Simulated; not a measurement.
## Zr$_{3}$Mn: one change and its effect

System: Zr$_{3}$Mn (Pm-3m, 4 atoms in the cell).
Method of run A: DFT PBE, scalar-relativistic, plane waves, PAW, spin-polarised.

The structure derives from a Materials Project entry. Text and figures count atoms from 1; the logs count them from 0 in places.

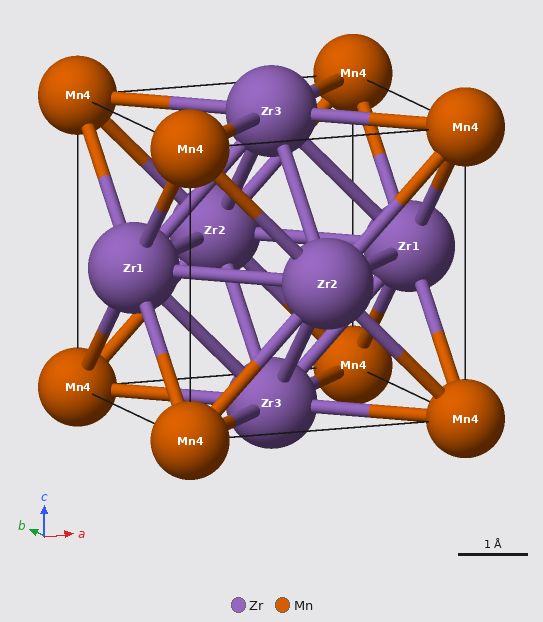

Figure 1. The structure (ball-and-stick view of the cell of the calculation, seen slightly off an axis; atoms are numbered from 1 in the order of the input).

### The input, run A
```yaml
crystal:
  lattice:
    - [4.37322, 0.0, 0.0]
    - [0.0, 4.37322, 0.0]
    - [0.0, 0.0, 4.37322]
  atoms:
    - { symbol: Zr, position: [0.0, 0.5, 0.5] }
    - { symbol: Zr, position: [0.5, 0.0, 0.5] }
    - { symbol: Zr, position: [0.5, 0.5, 0.0] }
    - { symbol: Mn, position: [0.0, 0.0, 0.0], spin: 4.0 }
basis:
  ecutwfc: 420
kpoints:
  mp_grid: { grid: [10, 10, 10] }
hamiltonian:
  xc: pbe
scf:
  occupations: { method: gaussian, width: 0.1 }
  lower_state_search: "off"
output:
  forces: true
  stress: true
  eigenvalues: true
  populations: true
magnetization:
  spin_polarized: true
```

Command:
```bash
dft run input.yaml --threads 1 --pin off --max-ram 2560MiB --backend cpu --events-out ev --progress --plain --runs-dir out
```

Hardware: 1 thread of Arm Neoverse V2, 24 GiB of memory available, shared host.

### Output, shortened to warnings, some set-up lines, iterations and results (run A)
```
Basis set: ecut = 420 eV, 1647 PW (Γ), exchange–correlation on 60×60×60 points (8 copies of the dense FFT grid, shifted against one another)
Symmetry: 48 space group operations
k-points: 56 of 1000
Initial density: superposition of atomic densities (chi_scale 0.1, normalization cell)
[...]
SCF iter   1: F=—  HF=-16449.993438 eV  |F-HF|=—  |Δ(HF+E_count)|=         —  Δρ=1.70e-2 (↑1.70e-2 ↓1.53e-2)  dr2=7.76e-1  dr2_m=6.78e-2  M=3.695 μB ∫|m|=3.974 μB  β_m=0.30  …
SCF iter   2: F=—  HF=-16449.884426 eV  |F-HF|=—  |Δ(HF+E_count)|=   1.09e-1  Δρ=1.34e-2 (↑1.34e-2 ↓1.05e-2)  dr2=4.30e-1  dr2_m=3.40e-2  M=3.674 μB ∫|m|=4.000 μB  β_m=0.30  …
SCF iter   3: F=—  HF=-16449.827081 eV  |F-HF|=—  |Δ(HF+E_count)|=   5.73e-2  Δρ=9.54e-3 (↑9.54e-3 ↓8.38e-3)  dr2=2.47e-1  dr2_m=1.81e-2  M=3.644 μB ∫|m|=4.007 μB  β_m=0.65  …
SCF iter   4: F=—  HF=-16449.789281 eV  |F-HF|=—  |Δ(HF+E_count)|=   3.78e-2  Δρ=8.90e-3 (↑8.61e-3 ↓8.90e-3)  dr2=3.20e-1  dr2_m=7.21e-4  M=3.597 μB ∫|m|=4.113 μB  β_m=0.45  …
SCF iter   5: F=—  HF=-16449.765745 eV  |F-HF|=—  |Δ(HF+E_count)|=   2.35e-2  Δρ=1.64e-3 (↑1.64e-3 ↓1.32e-3)  dr2=4.58e-3  dr2_m=2.11e-4  M=3.550 μB ∫|m|=4.062 μB  β_m=0.73  …
SCF iter   6: F=—  HF=-16449.766232 eV  |F-HF|=—  |Δ(HF+E_count)|=   4.87e-4  Δρ=3.59e-4 (↑3.53e-4 ↓3.59e-4)  dr2=2.56e-4  dr2_m=4.47e-5  M=3.515 μB ∫|m|=4.074 μB  β_m=0.86  …
SCF iter   7: F=—  HF=-16449.766295 eV  |F-HF|=—  |Δ(HF+E_count)|=   6.30e-5  Δρ=1.87e-4 (↑1.36e-4 ↓1.87e-4)  dr2=6.61e-5  dr2_m=9.91e-6  M=3.496 μB ∫|m|=4.078 μB  β_m=0.93  …
SCF iter   8: F=—  HF=-16449.766325 eV  |F-HF|=—  |Δ(HF+E_count)|=   3.06e-5  Δρ=1.23e-4 (↑1.23e-4 ↓1.18e-4)  dr2=4.46e-5  dr2_m=1.62e-6  M=3.486 μB ∫|m|=4.082 μB  β_m=0.97  …
SCF iter   9: F=—  HF=-16449.766327 eV  |F-HF|=—  |Δ(HF+E_count)|=   1.52e-6  Δρ=4.09e-5 (↑2.57e-5 ↓4.09e-5)  dr2=2.00e-6  dr2_m=5.71e-7  M=3.480 μB ∫|m|=4.082 μB  β_m=0.98  …
SCF iter  10: F=—  HF=-16449.766328 eV  |F-HF|=—  |Δ(HF+E_count)|=   1.10e-6  Δρ=1.57e-5 (↑1.21e-5 ↓1.57e-5)  dr2=2.96e-7  dr2_m=1.09e-7  M=3.477 μB ∫|m|=4.082 μB  β_m=0.99  …
SCF iter  11: F=-16449.766328 eV  HF=-16449.766328 eV  |F-HF|=2.37e-9  |Δ(HF+E_count)|=   2.99e-7  Δρ=3.54e-6 (↑3.25e-6 ↓3.54e-6)  dr2=9.72e-9  dr2_m=7.67e-9  M=3.476 μB …
SCF 1 converged in 11 iterations: F = -16449.766328 eV  dr2 = 9.72e-9
SCF converged after 11 iterations
Magnetization: 3.4756 μB (27.2378 up, 23.7622 down)
Absolute magnetization: 4.0821 μB (∫|ρ↑−ρ↓|, with the PAW one-centre terms)
Spin contamination: 0.5783 ħ² per cell (⟨S²⟩ above its minimum at these occupations)
Per-site moments (μB) at R_I (Å): [(-0.04934638661983063, 1.2755875760185111), (-0.049346386619830686, 1.2755875760185111), (-0.049346386619831345, 1.2755875760185111), (3.6099234483770615, 1.2755875760185111)]
Free energy (F): -16449.766328 eV
Harris-Foulkes:  -16449.766328 eV  (|F-HF|=2.37e-9)
Internal energy: -16449.733291 eV  (E = F + TS)
E sigma→0 (E₀):  -16449.749809 eV
Entropy (-TS):   -0.033038 eV (-8.259 meV/atom)
Fermi energy:    14.117884 eV
--- Per-component energies (eV) ---
  E_band       = -529.128845
  E_kinetic    = 1299.924699
  E_local      = -4027.530746  (includes V_loc(G=0)·N_el)
  E_nonlocal   = 487.750281
  E_hartree    = 1485.024386
  E_xc         = -597.128289
  E_vxc        = -716.260006  (∫ρ·V_xc dr)
  E_paw        = -10164.461800  (= ΣΔE_a)
  E_vpaw       = -543.058573  (= ΣTr[D̂ρ^β])
  E_aug_tail   = 0.000063  (compensation charges beyond the density's cutoff)
  E_ewald      = -4933.311885
  E_smearing   = -0.033038  (= −TS)
  E_closure    = 0.000000  (closes the sum)
  Σ components = -16449.766328   (vs F -16449.766328, Δ=0.00e0)
--- Forces (eV/Å), atoms counted from 1 ---
  atom   1  Zr     0.00000000     0.00000000    -0.00000000
  atom   2  Zr    -0.00000000    -0.00000000    -0.00000000
  atom   3  Zr     0.00000000    -0.00000000     0.00000000
  atom   4  Mn    -0.00000000    -0.00000000     0.00000000
  max |Σ_I F_I| component: 2.66e-29 eV/Å
--- Stress (GPa, compression-positive) ---
       -0.251284       0.000000       0.000000
       -0.000000      -0.251284       0.000000
        0.000000       0.000000      -0.251284
  P = ⅓ Tr σ = -0.2513 GPa (-2.513 kbar)
--- Löwdin populations: 4 sites ---
  site symbol       q [e]    m [muB]
     0     Zr     12.0631    -0.0847
     1     Zr     12.0631    -0.0847
     2     Zr     12.0631    -0.0847
     3     Mn     14.4052     3.7044
  spilling = 0.007951 (of n_electrons = 51.000000)
```

The input of run B differs as follows (lines with − go, lines with + come):
```diff
-    - { symbol: Mn, position: [0.0, 0.0, 0.0], spin: 4.0 }
+    - { symbol: Mn, position: [0.0, 0.0, 0.0], spin: 5.0 }
```

Predict how the results change.

The energy is the same within 0.01 meV per atom. The SCF takes 14 iterations against 11.

### Output, shortened to warnings, some set-up lines, iterations and results (run B)
```
Basis set: ecut = 420 eV, 1647 PW (Γ), exchange–correlation on 60×60×60 points (8 copies of the dense FFT grid, shifted against one another)
Symmetry: 48 space group operations
k-points: 56 of 1000
Initial density: superposition of atomic densities (chi_scale 0.1, normalization cell)
[...]
SCF iter   1: F=—  HF=-16449.779989 eV  |F-HF|=—  |Δ(HF+E_count)|=         —  Δρ=3.81e-2 (↑3.81e-2 ↓3.05e-2)  dr2=7.17e-1  dr2_m=7.82e-1  M=4.195 μB ∫|m|=4.407 μB  β_m=0.30  …
SCF iter   2: F=—  HF=-16449.753258 eV  |F-HF|=—  |Δ(HF+E_count)|=   2.67e-2  Δρ=2.71e-2 (↑2.63e-2 ↓2.71e-2)  dr2=4.03e-1  dr2_m=4.75e-1  M=4.075 μB ∫|m|=4.328 μB  β_m=0.30  …
SCF iter   3: F=—  HF=-16449.691578 eV  |F-HF|=—  |Δ(HF+E_count)|=   6.17e-2  Δρ=2.24e-2 (↑2.24e-2 ↓1.65e-2)  dr2=9.10e-2  dr2_m=2.79e-1  M=4.024 μB ∫|m|=4.318 μB  β_m=0.30  …
SCF iter   4: F=—  HF=-16449.706348 eV  |F-HF|=—  |Δ(HF+E_count)|=   1.48e-2  Δρ=1.54e-2 (↑1.43e-2 ↓1.54e-2)  dr2=7.57e-3  dr2_m=1.67e-1  M=3.945 μB ∫|m|=4.269 μB  β_m=0.30  …
SCF iter   5: F=—  HF=-16449.726035 eV  |F-HF|=—  |Δ(HF+E_count)|=   1.97e-2  Δρ=1.29e-2 (↑1.17e-2 ↓1.29e-2)  dr2=5.52e-3  dr2_m=1.14e-1  M=3.880 μB ∫|m|=4.233 μB  β_m=0.48  …
[... 5 lines ...]
SCF iter  11: F=—  HF=-16449.766328 eV  |F-HF|=—  |Δ(HF+E_count)|=   5.43e-6  Δρ=5.10e-5 (↑4.94e-5 ↓5.10e-5)  dr2=9.16e-6  dr2_m=2.65e-7  M=3.479 μB ∫|m|=4.082 μB  β_m=0.93  …
SCF iter  12: F=—  HF=-16449.766328 eV  |F-HF|=—  |Δ(HF+E_count)|=   4.26e-7  Δρ=2.77e-5 (↑2.56e-5 ↓2.77e-5)  dr2=2.70e-6  dr2_m=5.07e-8  M=3.477 μB ∫|m|=4.083 μB  β_m=0.86  …
SCF iter  13: F=-16449.766328 eV  HF=-16449.766328 eV  |F-HF|=1.00e-8  |Δ(HF+E_count)|=   1.93e-8  Δρ=3.05e-6 (↑1.83e-6 ↓3.05e-6)  dr2=1.37e-8  dr2_m=2.35e-9  M=3.475 μB …
SCF iter  14: F=-16449.766328 eV  HF=-16449.766328 eV  |F-HF|=7.64e-11  |Δ(HF+E_count)|=   6.68e-9  Δρ=3.37e-7 (↑3.37e-7 ↓2.79e-7)  dr2=8.42e-11  dr2_m=5.74e-11  M=3.475 μB …
SCF 1 converged in 14 iterations: F = -16449.766328 eV  dr2 = 8.42e-11
SCF converged after 14 iterations
an eigenvalue changed by more than its tolerance at an iteration that met the thresholds in force, so the SCF went on 1 time: the last check found none over its tolerance
Magnetization: 3.4750 μB (27.2375 up, 23.7625 down)
Absolute magnetization: 4.0822 μB (∫|ρ↑−ρ↓|, with the PAW one-centre terms)
Spin contamination: 0.5785 ħ² per cell (⟨S²⟩ above its minimum at these occupations)
Per-site moments (μB) at R_I (Å): [(-0.04944845345570742, 1.2755875760185111), (-0.0494484534557066, 1.2755875760185111), (-0.04944845345570683, 1.2755875760185111), (3.6098760077935936, 1.2755875760185111)]
Free energy (F): -16449.766328 eV
Harris-Foulkes:  -16449.766328 eV  (|F-HF|=7.64e-11)
Internal energy: -16449.733290 eV  (E = F + TS)
E sigma→0 (E₀):  -16449.749809 eV
Entropy (-TS):   -0.033038 eV (-8.259 meV/atom)
Fermi energy:    14.117900 eV
--- Per-component energies (eV) ---
  E_band       = -529.128695
  E_kinetic    = 1299.925055
  E_local      = -4027.526663  (includes V_loc(G=0)·N_el)
  E_nonlocal   = 487.748991
  E_hartree    = 1485.020790
  E_xc         = -597.128502
  E_vxc        = -716.260274  (∫ρ·V_xc dr)
  E_paw        = -10164.461140  (= ΣΔE_a)
  E_vpaw       = -543.057312  (= ΣTr[D̂ρ^β])
  E_aug_tail   = 0.000063  (compensation charges beyond the density's cutoff)
  E_ewald      = -4933.311885
  E_smearing   = -0.033038  (= −TS)
  E_closure    = -0.000000  (closes the sum)
  Σ components = -16449.766328   (vs F -16449.766328, Δ=0.00e0)
--- Forces (eV/Å), atoms counted from 1 ---
  atom   1  Zr     0.00000000    -0.00000000     0.00000000
  atom   2  Zr    -0.00000000    -0.00000000     0.00000000
  atom   3  Zr     0.00000000     0.00000000     0.00000000
  atom   4  Mn    -0.00000000     0.00000000    -0.00000000
  max |Σ_I F_I| component: 3.16e-29 eV/Å
--- Stress (GPa, compression-positive) ---
       -0.251403      -0.000000       0.000000
       -0.000000      -0.251403       0.000000
        0.000000       0.000000      -0.251403
  P = ⅓ Tr σ = -0.2514 GPa (-2.514 kbar)
--- Löwdin populations: 4 sites ---
  site symbol       q [e]    m [muB]
     0     Zr     12.0631    -0.0848
     1     Zr     12.0631    -0.0848
     2     Zr     12.0631    -0.0848
     3     Mn     14.4052     3.7044
  spilling = 0.007951 (of n_electrons = 51.000000)
```

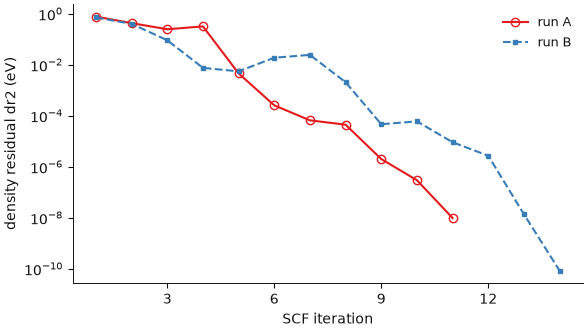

Figure 2. Convergence of the two runs: density residual dr2 against the SCF iteration. Run A takes 11 iterations in all, and run B takes 14.

### The two runs side by side

```tsv
quantity	run A	run B
outcome	converged	converged
free energy per atom (eV)	−4112.4416	−4112.4416
energy per atom, smearing taken to zero (eV)	−4112.4375	−4112.4375
gap on the mesh (eV)	0.00	0.00
net moment of the cell (μB)	3.48	3.48
absolute moment of the cell (μB)	4.08	4.08
pressure (GPa)	−0.25	−0.25
largest force (eV/Å)	0.000	0.000
SCF iterations	11	14
irreducible k-points	56	56
plane waves at Γ	1647	1647
wall time (shared host)	18 s	25 s
```
